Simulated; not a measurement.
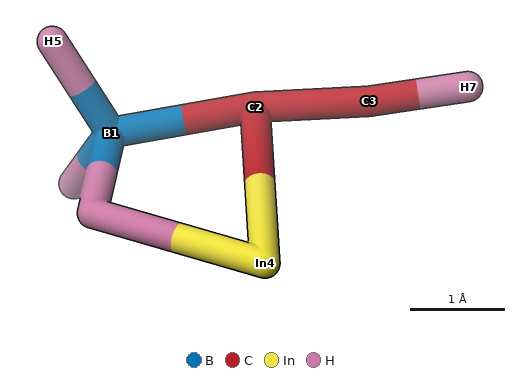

Figure 1. The input geometry (stick view, seen at a tilt; atoms are numbered from 1 in the order of the input). Sticks mark near contacts.

Molecular dynamics of C$_{2}$H$_{4}$BIn (part 1 of 2)

System: C$_{2}$H$_{4}$BIn.
Method: RKS BLYP/def2-SVP.

The geometry comes from this level: PBE0-D4/def2-TZVP. Figures and captions count atoms from 1; the log counts them from 0 in places.

Input file:
```yaml
crystal:
  periodic: [false, false, false]
  atoms:
    - {symbol: B, position_ang: [-0.390733, 0.976424, -0.338476]}
    - {symbol: C, position_ang: [0.651874, -0.063354, 0.173679]}
    - {symbol: C, position_ang: [1.295809, -1.024318, 0.569599]}
    - {symbol: In, position_ang: [-1.275067, -1.676846, 0.109811]}
    - {symbol: H, position_ang: [-0.610438, 1.841291, 0.474503]}
    - {symbol: H, position_ang: [-0.143086, 1.358729, -1.456406]}
    - {symbol: H, position_ang: [1.977298, -1.766532, 0.920188]}
    - {symbol: H, position_ang: [-1.505668, 0.354605, -0.452899]}
basis:
  gaussian: {orbitals: def2-SVP}
hamiltonian: {xc: {name: BLYP}}
md: {timestep: 0.5 fs, n_steps: 30, ensemble: nve, temperature: 500, initial_velocities: maxwell_boltzmann, seed: 159}
```

Hardware: 2 threads of Arm Neoverse V1, 23 GiB of memory available, shared host.

Run as:
```bash
dft run in.yaml --threads 2 --pin off --events-out ev --progress --plain --max-ram 4352MiB
```

Log:
```
Functional definition: BLYP
  name "BLYP"
  cite "Becke, Phys. Rev. A 38, 3098 (1988) doi:10.1103/PhysRevA.38.3098"
  cite "Lee, Yang & Parr, Phys. Rev. B 37, 785 (1988) doi:10.1103/PhysRevB.37.785"
  parameter beta = 0.0042
  parameter a = 0.04918
  parameter b = 0.132
  parameter c = 0.2533
  parameter d = 0.349
  exchange = b88_x(beta = beta)
  correlation = lyp_c(a = a, b = b, c = c, d = d)
1018 factors; their error is unknown
mean field evaluation 1: about -7973.3969 eV, gradient 5.3e1 eV
mean field evaluation 2: about -7895.0261 eV, gradient 1.4e2 eV
mean field evaluation 4: about -7981.7322 eV, gradient 2.4e1 eV
mean field evaluation 8: about -7983.4041 eV, gradient 1.1e-1 eV
mean field evaluation 16: about -7983.3845 eV, gradient 2.4e-4 eV
mean field -7983.38446870 eV, -293.3839678925 hartree, gradient 5.7e-5 eV, S^2 0.000000; 0 other end points of the search recorded, 0 dependent functions left out
the calculation of the forces begins
reference -7983.38479363 eV, -293.3839798332 hartree; 21, 21 occupied and 67, 67 virtual orbitals, 1018 factors
md step     0: t =     0.00 fs  T =   500.0 K  F+E_penalty+E_count = -7983.38446870 eV  E_kin = 0.387780 eV  conserved = -7982.99668871 eV  (28 SCF iters)
these checks for a lower state are left out or cut short: starts, cluster_reference, orbital_swaps, neighbouring_geometries, increment
1018 factors; their error is unknown
mean field -7983.40078943 eV, -293.3845676681 hartree, gradient 1.1e-5 eV, S^2 0.000000; 0 other end points of the search recorded, 0 dependent functions left out
the calculation of the forces begins
reference -7983.40111531 eV, -293.3845796441 hartree; 21, 21 occupied and 67, 67 virtual orbitals, 1018 factors
md step     1: t =     0.50 fs  T =   520.8 K  F+E_penalty+E_count = -7983.40078943 eV  E_kin = 0.403936 eV  conserved = -7982.99685381 eV  (31 SCF iters)
[... from here on the SCF iterations and repeated set-up lines of each step are left out, up to the last step ...]
md step     2: t =     1.00 fs  T =   519.7 K  F+E_penalty+E_count = -7983.39989823 eV  E_kin = 0.403084 eV  conserved = -7982.99681409 eV  (31 SCF iters)
md step     3: t =     1.50 fs  T =   497.1 K  F+E_penalty+E_count = -7983.38213715 eV  E_kin = 0.385531 eV  conserved = -7982.99660641 eV  (32 SCF iters)
md step     4: t =     2.00 fs  T =   456.8 K  F+E_penalty+E_count = -7983.35054303 eV  E_kin = 0.354254 eV  conserved = -7982.99628887 eV  (32 SCF iters)
md step     5: t =     2.50 fs  T =   404.9 K  F+E_penalty+E_count = -7983.30996345 eV  E_kin = 0.314040 eV  conserved = -7982.99592342 eV  (31 SCF iters)
md step     6: t =     3.00 fs  T =   348.8 K  F+E_penalty+E_count = -7983.26608141 eV  E_kin = 0.270516 eV  conserved = -7982.99556545 eV  (32 SCF iters)
md step     7: t =     3.50 fs  T =   295.6 K  F+E_penalty+E_count = -7983.22452272 eV  E_kin = 0.229264 eV  conserved = -7982.99525903 eV  (32 SCF iters)
md step     8: t =     4.00 fs  T =   251.6 K  F+E_penalty+E_count = -7983.19013489 eV  E_kin = 0.195100 eV  conserved = -7982.99503525 eV  (32 SCF iters)
md step     9: t =     4.50 fs  T =   221.2 K  F+E_penalty+E_count = -7983.16646986 eV  E_kin = 0.171557 eV  conserved = -7982.99491315 eV  (32 SCF iters)
md step    10: t =     5.00 fs  T =   207.0 K  F+E_penalty+E_count = -7983.15546913 eV  E_kin = 0.160569 eV  conserved = -7982.99490035 eV  (31 SCF iters)
md step    11: t =     5.50 fs  T =   209.3 K  F+E_penalty+E_count = -7983.15733968 eV  E_kin = 0.162346 eV  conserved = -7982.99499403 eV  (32 SCF iters)
md step    12: t =     6.00 fs  T =   226.2 K  F+E_penalty+E_count = -7983.17060507 eV  E_kin = 0.175423 eV  conserved = -7982.99518211 eV  (32 SCF iters)
md step    13: t =     6.50 fs  T =   253.8 K  F+E_penalty+E_count = -7983.19231429 eV  E_kin = 0.196871 eV  conserved = -7982.99544366 eV  (31 SCF iters)
md step    14: t =     7.00 fs  T =   287.1 K  F+E_penalty+E_count = -7983.21839616 eV  E_kin = 0.222647 eV  conserved = -7982.99574901 eV  (32 SCF iters)
md step    15: t =     7.50 fs  T =   319.9 K  F+E_penalty+E_count = -7983.24415399 eV  E_kin = 0.248095 eV  conserved = -7982.99605868 eV  (31 SCF iters)
md step    16: t =     8.00 fs  T =   346.3 K  F+E_penalty+E_count = -7983.26490774 eV  E_kin = 0.268584 eV  conserved = -7982.99632343 eV  (31 SCF iters)
md step    17: t =     8.50 fs  T =   361.4 K  F+E_penalty+E_count = -7983.27677888 eV  E_kin = 0.280293 eV  conserved = -7982.99648600 eV  (30 SCF iters)
md step    18: t =     9.00 fs  T =   362.4 K  F+E_penalty+E_count = -7983.27755892 eV  E_kin = 0.281064 eV  conserved = -7982.99649517 eV  (31 SCF iters)
md step    19: t =     9.50 fs  T =   349.6 K  F+E_penalty+E_count = -7983.26745640 eV  E_kin = 0.271128 eV  conserved = -7982.99632839 eV  (31 SCF iters)
md step    20: t =    10.00 fs  T =   326.7 K  F+E_penalty+E_count = -7983.24937445 eV  E_kin = 0.253357 eV  conserved = -7982.99601784 eV  (31 SCF iters)
md step    21: t =    10.50 fs  T =   300.0 K  F+E_penalty+E_count = -7983.22835582 eV  E_kin = 0.232699 eV  conserved = -7982.99565708 eV  (31 SCF iters)
md step    22: t =    11.00 fs  T =   276.9 K  F+E_penalty+E_count = -7983.21012956 eV  E_kin = 0.214760 eV  conserved = -7982.99536933 eV  (31 SCF iters)
md step    23: t =    11.50 fs  T =   263.0 K  F+E_penalty+E_count = -7983.19924038 eV  E_kin = 0.203992 eV  conserved = -7982.99524881 eV  (31 SCF iters)
md step    24: t =    12.00 fs  T =   260.9 K  F+E_penalty+E_count = -7983.19763161 eV  E_kin = 0.202320 eV  conserved = -7982.99531178 eV  (32 SCF iters)
md step    25: t =    12.50 fs  T =   269.3 K  F+E_penalty+E_count = -7983.20437855 eV  E_kin = 0.208881 eV  conserved = -7982.99549792 eV  (31 SCF iters)
md step    26: t =    13.00 fs  T =   284.8 K  F+E_penalty+E_count = -7983.21656030 eV  E_kin = 0.220844 eV  conserved = -7982.99571662 eV  (31 SCF iters)
md step    27: t =    13.50 fs  T =   302.6 K  F+E_penalty+E_count = -7983.23061331 eV  E_kin = 0.234715 eV  conserved = -7982.99589818 eV  (32 SCF iters)
md step    28: t =    14.00 fs  T =   319.0 K  F+E_penalty+E_count = -7983.24342461 eV  E_kin = 0.247410 eV  conserved = -7982.99601429 eV  (32 SCF iters)
md step    29: t =    14.50 fs  T =   331.1 K  F+E_penalty+E_count = -7983.25283511 eV  E_kin = 0.256768 eV  conserved = -7982.99606748 eV  (32 SCF iters)
these checks for a lower state are left out or cut short: starts, cluster_reference, orbital_swaps, neighbouring_geometries, increment
1018 factors; their error is unknown
mean field -7983.25767449 eV, -293.3793082912 hartree, gradient 1.2e-5 eV, S^2 0.000000; 0 other end points of the search recorded, 0 dependent functions left out
the calculation of the forces begins
reference -7983.25800185 eV, -293.3793203215 hartree; 21, 21 occupied and 67, 67 virtual orbitals, 1018 factors
1018 factors; their error is unknown
mean field evaluation 256: about -7982.9810 eV, gradient 1.0e1 eV
mean field -7983.25767449 eV, -293.3793082912 hartree, gradient 1.2e-5 eV, S^2 0.000000; 1 other end points of the search recorded, 0 dependent functions left out
the calculation of the forces begins
reference -7983.25800185 eV, -293.3793203215 hartree; 21, 21 occupied and 67, 67 virtual orbitals, 1018 factors
md step    30: t =    15.00 fs  T =   337.3 K  F+E_penalty+E_count = -7983.25767449 eV  E_kin = 0.261604 eV  conserved = -7982.99607018 eV  (29 SCF iters)
```

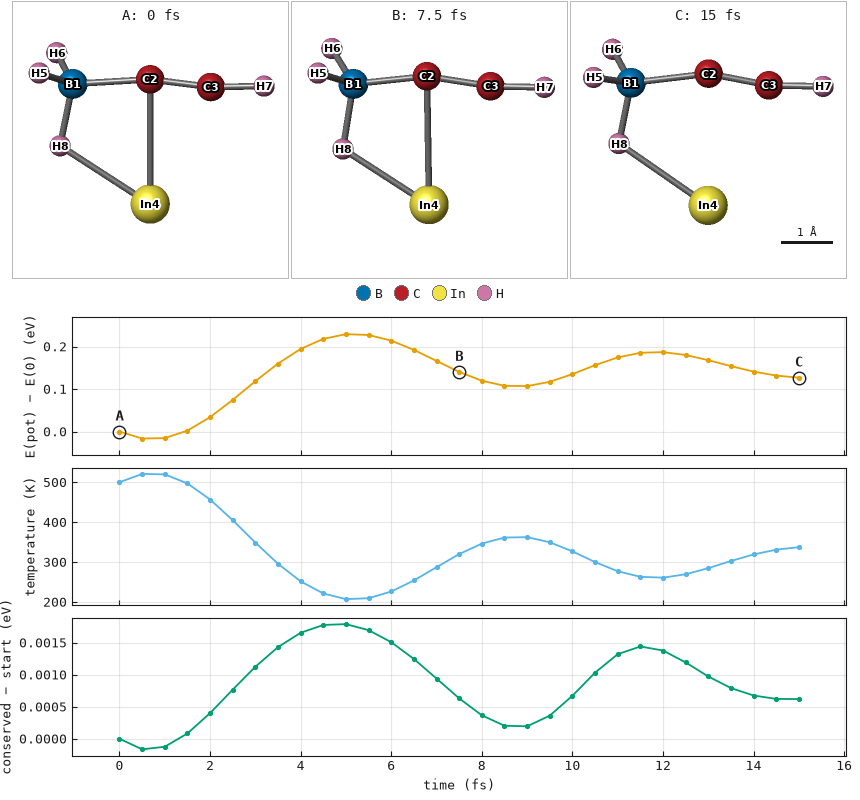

Figure 2. Frames of the molecular dynamics (ball-and-stick, seen at a tilt) above the curves, on which the letters mark them. The trajectory kept here has 31 frames over 15 fs. The temperature starts at 500 K, ranges from 207 to 521 K and averages 313 K over the second half. The potential energy ends 0.127 eV above its first value. The conserved quantity stays within 0.002 eV. After an unweighted best fit of the last frame on the first, the root-mean-square displacement is 0.08 Å, and C2 has moved furthest (0.16 Å).

```
Total energy: -7983.25800185 eV, -293.3793203215 hartree
Atom 0 at    -0.368577     0.981034    -0.375540 Å, force     0.791314     0.925192     0.276192 eV/Å
Atom 1 at     0.754370     0.029844     0.262461 Å, force    -2.438028     2.305673    -1.722361 eV/Å
Atom 2 at     1.327806    -1.006534     0.528628 Å, force     1.782619    -2.537833     1.086639 eV/Å
Atom 3 at    -1.291010    -1.689261     0.110189 Å, force     0.052136    -0.029027    -0.018034 eV/Å
Atom 4 at    -0.718168     1.838049     0.433801 Å, force     0.061578     0.181157    -0.082681 eV/Å
Atom 5 at    -0.119649     1.422640    -1.523669 Å, force     0.012510    -0.287335     0.524038 eV/Å
Atom 6 at     1.990720    -1.795701     0.850811 Å, force     0.089533    -0.035149     0.032659 eV/Å
Atom 7 at    -1.458984     0.365345    -0.490784 Å, force    -0.351663    -0.522678    -0.096452 eV/Å
Dipole moment:    -0.213211    -0.968770     0.191788 e Å
```

Trajectory as extended XYZ (Å, eV, eV/Å), 31 frames, from step=0 to step=30:
```
8
Properties=species:S:1:pos:R:3:forces:R:3 step=0 time_fs=0.0 energy=-7983.38447 temperature=500.0
B    -0.3907    0.9764   -0.3385    0.1121  -0.0061   0.0280
C     0.6519   -0.0634    0.1737   -0.7344   1.5231  -0.5581
C     1.2958   -1.0243    0.5696    0.9109  -1.1727   0.5137
In   -1.2751   -1.6768    0.1098   -0.3906  -0.4654   0.0216
H    -0.6104    1.8413    0.4745   -0.0970   0.3256   0.2613
H    -0.1431    1.3587   -1.4564    0.0609   0.1624  -0.3915
H     1.9773   -1.7665    0.9202    0.3747  -0.3914   0.1883
H    -1.5057    0.3546   -0.4529   -0.2366   0.0246  -0.0634
8
Properties=species:S:1:pos:R:3:forces:R:3 step=1 time_fs=0.5 energy=-7983.40079 temperature=520.8
B    -0.3884    0.9717   -0.3392    0.0046   0.3742  -0.2104
C     0.6522   -0.0561    0.1764   -0.3557   0.9934  -0.3964
C     1.2973   -1.0249    0.5682    0.7687  -0.9501   0.4337
In   -1.2755   -1.6771    0.1098   -0.3691  -0.5002   0.0322
H    -0.6086    1.8451    0.4781   -0.0924   0.1843   0.1346
H    -0.1379    1.3748   -1.4702   -0.0322  -0.0142  -0.0227
H     1.9802   -1.7748    0.9187    0.2233  -0.2108   0.1100
H    -1.5077    0.3410   -0.4480   -0.1471   0.1234  -0.0810
8
Properties=species:S:1:pos:R:3:forces:R:3 step=2 time_fs=1.0 energy=-7983.39990 temperature=519.7
B    -0.3861    0.9671   -0.3400   -0.1180   0.7557  -0.4163
C     0.6524   -0.0486    0.1791    0.0423   0.4326  -0.2253
C     1.2990   -1.0257    0.5668    0.6176  -0.7117   0.3511
In   -1.2760   -1.6773    0.1098   -0.3467  -0.5358   0.0433
H    -0.6070    1.8494    0.4820   -0.0863   0.0413   0.0059
H    -0.1327    1.3909   -1.4841   -0.1163  -0.1838   0.3107
H     1.9836   -1.7837    0.9176    0.0660  -0.0203   0.0294
H    -1.5101    0.3277   -0.4433   -0.0586   0.2220  -0.0988
8
Properties=species:S:1:pos:R:3:forces:R:3 step=3 time_fs=1.5 energy=-7983.38214 temperature=497.1
B    -0.3838    0.9627   -0.3409   -0.2507   1.1231  -0.5840
C     0.6526   -0.0410    0.1818    0.4447  -0.1396  -0.0528
C     1.3008   -1.0267    0.5655    0.4558  -0.4586   0.2656
In   -1.2765   -1.6776    0.1098   -0.3234  -0.5712   0.0546
H    -0.6056    1.8537    0.4859   -0.0803  -0.0954  -0.1174
H    -0.1278    1.4065   -1.4972   -0.1886  -0.3397   0.5965
H     1.9871   -1.7925    0.9165   -0.0831   0.1641  -0.0462
H    -1.5126    0.3150   -0.4388    0.0256   0.3172  -0.1163
8
Properties=species:S:1:pos:R:3:forces:R:3 step=4 time_fs=2.0 energy=-7983.35054 temperature=456.8
B    -0.3816    0.9585   -0.3419   -0.3876   1.4640  -0.7132
C     0.6530   -0.0334    0.1844    0.8376  -0.7043   0.1141
C     1.3027   -1.0277    0.5643    0.2831  -0.1930   0.1776
In   -1.2770   -1.6779    0.1098   -0.2995  -0.6049   0.0658
H    -0.6044    1.8578    0.4895   -0.0755  -0.2195  -0.2294
H    -0.1234    1.4213   -1.5089   -0.2479  -0.4777   0.8297
H     1.9905   -1.8010    0.9152   -0.2127   0.3290  -0.1110
H    -1.5151    0.3029   -0.4346    0.1025   0.4063  -0.1337
8
Properties=species:S:1:pos:R:3:forces:R:3 step=5 time_fs=2.5 energy=-7983.30996 temperature=404.9
B    -0.3794    0.9546   -0.3430   -0.5221   1.7690  -0.8063
C     0.6534   -0.0260    0.1871    1.2081  -1.2445   0.2690
C     1.3047   -1.0288    0.5631    0.1010   0.0816   0.0878
In   -1.2775   -1.6782    0.1098   -0.2750  -0.6358   0.0766
H    -0.6034    1.8615    0.4926   -0.0730  -0.3263  -0.3257
H    -0.1196    1.4349   -1.5186   -0.2943  -0.5955   1.0100
H     1.9933   -1.8087    0.9138   -0.3151   0.4644  -0.1610
H    -1.5173    0.2919   -0.4308    0.1704   0.4870  -0.1504
8
Properties=species:S:1:pos:R:3:forces:R:3 step=6 time_fs=3.0 energy=-7983.26608 temperature=348.8
B    -0.3774    0.9512   -0.3444   -0.6477   2.0310  -0.8665
C     0.6542   -0.0189    0.1898    1.5448  -1.7451   0.4063
C     1.3066   -1.0298    0.5619   -0.0877   0.3605  -0.0023
In   -1.2780   -1.6785    0.1098   -0.2503  -0.6627   0.0866
H    -0.6025    1.8643    0.4949   -0.0733  -0.4125  -0.4035
H    -0.1164    1.4472   -1.5259   -0.3283  -0.6921   1.1396
H     1.9954   -1.8153    0.9119   -0.3852   0.5636  -0.1938
H    -1.5191    0.2820   -0.4273    0.2278   0.5572  -0.1664
8
Properties=species:S:1:pos:R:3:forces:R:3 step=7 time_fs=3.5 energy=-7983.22452 temperature=295.6
B    -0.3755    0.9481   -0.3459   -0.7585   2.2445  -0.8966
C     0.6552   -0.0120    0.1926    1.8377  -2.1933   0.5212
C     1.3086   -1.0308    0.5607   -0.2792   0.6384  -0.0909
In   -1.2786   -1.6788    0.1098   -0.2258  -0.6845   0.0955
H    -0.6018    1.8661    0.4963   -0.0768  -0.4761  -0.4608
H    -0.1141    1.4577   -1.5305   -0.3506  -0.7673   1.2214
H     1.9966   -1.8205    0.9096   -0.4209   0.6228  -0.2085
H    -1.5204    0.2735   -0.4241    0.2740   0.6155  -0.1812
8
Properties=species:S:1:pos:R:3:forces:R:3 step=8 time_fs=4.0 energy=-7983.19013 temperature=251.6
B    -0.3738    0.9456   -0.3476   -0.8492   2.4053  -0.8980
C     0.6566   -0.0057    0.1955    2.0785  -2.5785   0.6098
C     1.3105   -1.0316    0.5595   -0.4690   0.9094  -0.1761
In   -1.2791   -1.6791    0.1098   -0.2017  -0.7004   0.1029
H    -0.6013    1.8668    0.4965   -0.0837  -0.5160  -0.4969
H    -0.1126    1.4665   -1.5322   -0.3619  -0.8211   1.2580
H     1.9968   -1.8242    0.9067   -0.4217   0.6406  -0.2052
H    -1.5210    0.2664   -0.4215    0.3088   0.6607  -0.1947
```

Time and hardware: the run behind this (8 atoms in its input) took 48 s on 2 threads of Arm Neoverse V1. The machine was shared with other jobs. The program was a development build.
